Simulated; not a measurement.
# BNH (quartet): the correlation ladder, cc-pVDZ, part 2 of 2

Gaussian basis; cc-pVDZ, core rule «outside noble gas», up to 2 orbitals frozen. Earlier steps stand in the parts before.

## (12) CASSCF and MRCISD+Q(relaxed), 9 electrons in 9 orbitals

The input, in.yaml:

```yaml
crystal:
  periodic: [false, false, false]
  atoms:
    - {symbol: B, position_ang: [0.000000, 0.000000, 0.043923]}
    - {symbol: N, position_ang: [0.000000, 0.000000, -1.261739]}
    - {symbol: H, position_ang: [0.000000, 0.000000, 1.217815]}
basis:
  gaussian: {orbitals: cc-pVDZ}
magnetization: {spin_polarized: false, initial_magnetization: 3}
correlation: {method: fic_mrcisd_q_relaxed, electrons: outside_noble_gas, active_space: {window: {electrons: 9, orbitals: 9}, shells: [{species: B, l: s, shell: 2}, {species: B, l: p, shell: 2}, {species: H, l: s, shell: 1}, {species: "N", l: s, shell: 2}, {species: "N", l: p, shell: 2}]}}
```

On the command line:

```
dft run in.yaml --threads 1 --pin off --events-out ev --progress --plain --max-ram 2816MiB --backend cpu
```

Log (excerpt; [...] marks lines left out):

```text
Functional definition: HF
  name "HF"
  cite "Fock, Z. Phys. 61, 126 (1930) doi:10.1007/BF01340294"
  parent pbe
[...]
577 factors; integrals over basis functions are off by at most 1.9e-7 eV
[...]
mean field -2163.03585289 eV, -79.4901014352 hartree, gradient 1.4e-6 eV, S^2 3.750000; 6 other end points of the search recorded, 0 dependent functions left out
reference -2163.03585289 eV, -79.4901014352 hartree; 8, 5 occupied and 25, 28 virtual orbitals, 577 factors
state -2164.46552673 eV, -79.5426409799 hartree
contracted CI cycle   1: correlation -0.00000000 eV, -0.0000000000 hartree, residual 1.73e1 eV
contracted CI cycle   2: correlation -3.43792208 eV, -0.1263413062 hartree, residual 3.39e0 eV
contracted CI cycle   3: correlation -3.57522564 eV, -0.1313871190 hartree, residual 1.11e0 eV
contracted CI cycle   4: correlation -3.59198740 eV, -0.1320031022 hartree, residual 4.12e-1 eV
contracted CI cycle   5: correlation -3.59435373 eV, -0.1320900631 hartree, residual 1.49e-1 eV
contracted CI cycle   6: correlation -3.59467532 eV, -0.1321018813 hartree, residual 6.21e-2 eV
contracted CI cycle   7: correlation -3.59472890 eV, -0.1321038504 hartree, residual 2.80e-2 eV
contracted CI cycle   8: correlation -3.59473943 eV, -0.1321042374 hartree, residual 1.32e-2 eV
contracted CI cycle   9: correlation -3.59474203 eV, -0.1321043329 hartree, residual 6.16e-3 eV
contracted CI cycle  10: correlation -3.59474259 eV, -0.1321043535 hartree, residual 3.24e-3 eV
contracted CI cycle  11: correlation -3.59474274 eV, -0.1321043590 hartree, residual 1.56e-3 eV
contracted CI cycle  12: correlation -3.59474277 eV, -0.1321043604 hartree, residual 6.82e-4 eV
state -2164.46552673 eV, -79.5426409799 hartree; corrected -2168.24685085 eV, -79.6816020784 hartree
Total energy: -2168.24685085 eV, -79.6816020784 hartree
Checks for a lower state left out: starts, orbital_swaps
```

It took 4.7 s on 1 thread of AMD EPYC 7R13, shared host; peak memory 0.39 GiB.

From the report: 1,760 determinants; active occupations 1.99, 1.98, 1.97, 1.00, 1.00, 1.00, 0.03, 0.01, 0.01.

## (13) CASSCF and NEVPT2, 9 electrons in 9 orbitals

The input, in.yaml:

```yaml
crystal:
  periodic: [false, false, false]
  atoms:
    - {symbol: B, position_ang: [0.000000, 0.000000, 0.043923]}
    - {symbol: N, position_ang: [0.000000, 0.000000, -1.261739]}
    - {symbol: H, position_ang: [0.000000, 0.000000, 1.217815]}
basis:
  gaussian: {orbitals: cc-pVDZ}
magnetization: {spin_polarized: false, initial_magnetization: 3}
correlation: {method: sc_nevpt2, electrons: outside_noble_gas, active_space: {window: {electrons: 9, orbitals: 9}, shells: [{species: B, l: s, shell: 2}, {species: B, l: p, shell: 2}, {species: H, l: s, shell: 1}, {species: "N", l: s, shell: 2}, {species: "N", l: p, shell: 2}]}}
```

Same command.

Log:

```text
Functional definition: HF
  name "HF"
  cite "Fock, Z. Phys. 61, 126 (1930) doi:10.1007/BF01340294"
  parent pbe
  exchange = exact_x
  correlation = 0
577 factors; integrals over basis functions are off by at most 1.9e-7 eV
mean field evaluation 1: about -2162.2401 eV, gradient 1.2e1 eV
mean field evaluation 2: about -2162.2416 eV, gradient 1.2e1 eV
mean field evaluation 4: about -2163.0277 eV, gradient 1.2e0 eV
mean field evaluation 8: about -2163.0359 eV, gradient 5.2e-4 eV
mean field evaluation 16: about -2161.1313 eV, gradient 1.9e-1 eV
mean field evaluation 32: about -2162.0936 eV, gradient 3.3e0 eV
mean field -2163.03585289 eV, -79.4901014352 hartree, gradient 1.4e-6 eV, S^2 3.750000; 6 other end points of the search recorded, 0 dependent functions left out
reference -2163.03585289 eV, -79.4901014352 hartree; 8, 5 occupied and 25, 28 virtual orbitals, 577 factors
state -2164.46552673 eV, -79.5426409799 hartree
state -2164.46552673 eV, -79.5426409799 hartree; corrected -2167.39669791 eV, -79.6503595341 hartree
Total energy: -2167.39669791 eV, -79.6503595341 hartree
Checks for a lower state left out: starts, orbital_swaps
```

Run time: 2.1 s. Hardware: 1 thread of AMD EPYC 7R13, shared host.

From the report: 1,760 determinants; active occupations 1.99, 1.98, 1.97, 1.00, 1.00, 1.00, 0.03, 0.01, 0.01.

## (14) How many determinants matter

Natural occupations of the CASSCF valence state about the gap (report; correlated orbitals 1 to 9): 1.989, 1.982, 1.972, 1.004, 1.000, 0.997, 0.032, 0.013, 0.012. The count of effectively unpaired electrons, Σ n²(2 − n)², is 3.01; a single determinant of this spin has 3.

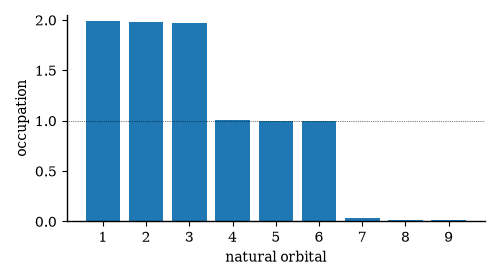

Natural occupations of the CASSCF valence state.

## (15) The ladder

The yardstick is UCCSDTQ, where the cluster series has nearly closed. Rows without a time come out of other runs: HF, MP2 and CCSD of CCSD(T), CCSDT of CCSDT(Q), CASSCF and MRCISD of the multireference runs. The times of RCCSD(T), UCCSD(T) include forces.

Differences are taken before rounding.

| method | energy from the lowest RHF (meV) | from UCCSDTQ (meV) | time |
| --- | --- | --- | --- |
| RHF | 0.0 | +5194.5 |  |
| UHF | -239.7 | +4954.8 |  |
| RMP2 | -4257.2 | +937.2 |  |
| UMP2 | -4251.8 | +942.6 |  |
| CISD | -4856.7 | +337.7 | 1.6 s |
| RCCSD | -5075.5 | +119.0 |  |
| UCCSD | -5080.2 | +114.2 |  |
| RCCSD(T) | -5167.8 | +26.7 | 1.8 s |
| UCCSD(T) | -5169.9 | +24.6 | 1.6 s |
| BCCD(T) | -5168.0 | +26.5 | 1.3 s |
| RCCSDT | -5187.3 | +7.2 |  |
| UCCSDT | -5189.1 | +5.3 |  |
| RCCSDT(Q) | -5192.1 | +2.4 | 6.5 s |
| UCCSDT(Q) | -5193.9 | +0.6 | 5.5 s |
| RCCSDTQ | -5192.8 | +1.7 | 27 s (GPU) |
| UCCSDTQ | -5194.5 | 0 | 30 s (GPU) |
| CASSCF valence | -1429.7 | +3764.8 |  |
| NEVPT2 valence | -4360.9 | +833.6 | 2.1 s |
| MRCISD valence | -4999.1 | +195.4 |  |
| MRCISD+Q valence | -5181.4 | +13.1 | 3.4 s |
| MRCISD+Q(relaxed) valence | -5211.0 | -16.6 | 4.7 s |

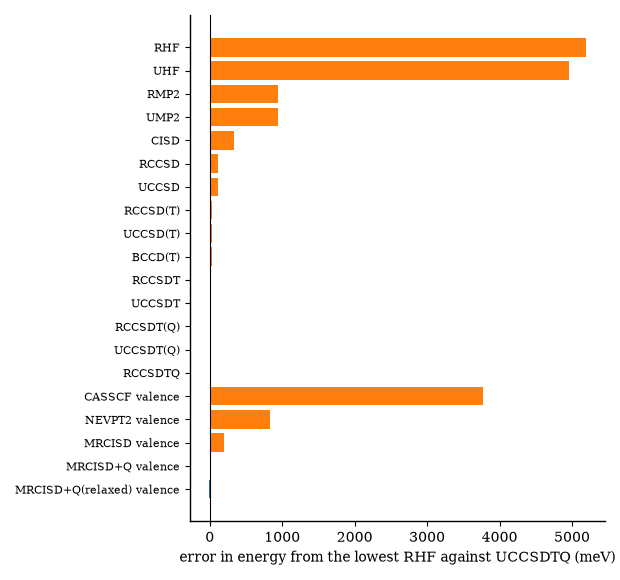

How far each level lands from UCCSDTQ.

Some runs used a GPU and others CPU threads alone; cost is compared among the CPU runs only.

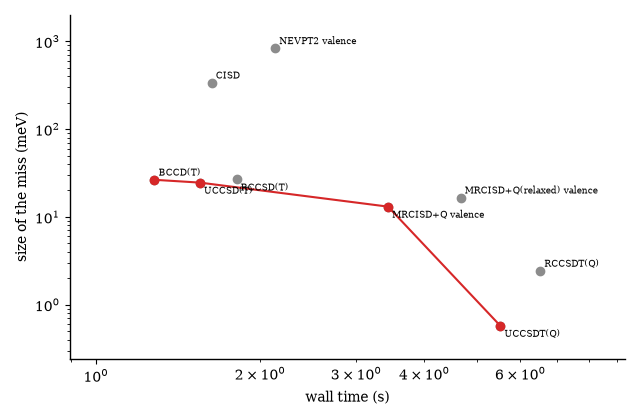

Miss against cost. Red marks the levels that no quicker level drawn beats. Times are from a shared host.

## (16) Summary of results

The summary covers parts 1 to 2.

| quantity | value |
| --- | --- |
| UCCSDTQ below the RHF energy | -5.1945 eV |
| RMP2 from UCCSDTQ | +937.2 meV |
| UMP2 from UCCSDTQ | +942.6 meV |
| RCCSD from UCCSDTQ | +119.0 meV |
| RCCSD(T) from UCCSDTQ | +26.7 meV |
| UCCSD(T) from UCCSDTQ | +24.6 meV |
| RCCSDT(Q) from UCCSDTQ | +2.4 meV |
| UCCSDT(Q) from UCCSDTQ | +0.6 meV |
| NEVPT2 valence from UCCSDTQ | +833.6 meV |
| MRCISD+Q valence from UCCSDTQ | +13.1 meV |
| MRCISD+Q(relaxed) valence from UCCSDTQ | -16.6 meV |
| levels within 1 kcal/mol (43 meV) | RCCSD(T), UCCSD(T), BCCD(T), RCCSDT, UCCSDT, RCCSDT(Q), UCCSDT(Q), RCCSDTQ, MRCISD+Q valence, MRCISD+Q(relaxed) valence |
| T1 diagnostic | 0.020 |
| effectively unpaired electrons | 3.01 |

What this shows: RCCSD(T) misses by +26.7 meV, 0.5 % of the correlation energy. One determinant dominates. Of the multireference levels listed MRCISD+Q valence comes nearest in total energy (+13.1 meV), which doesn't show that its space is the better one. These misses are within one basis, not against nature; the frozen cores of restricted and unrestricted runs differ, which can shift their rows.

For cost: UCCSDT(Q) gets within 0.6 meV in 5.5 s; the quickest level in the cost chart, BCCD(T), takes 1.3 s and misses by 26.5 meV.
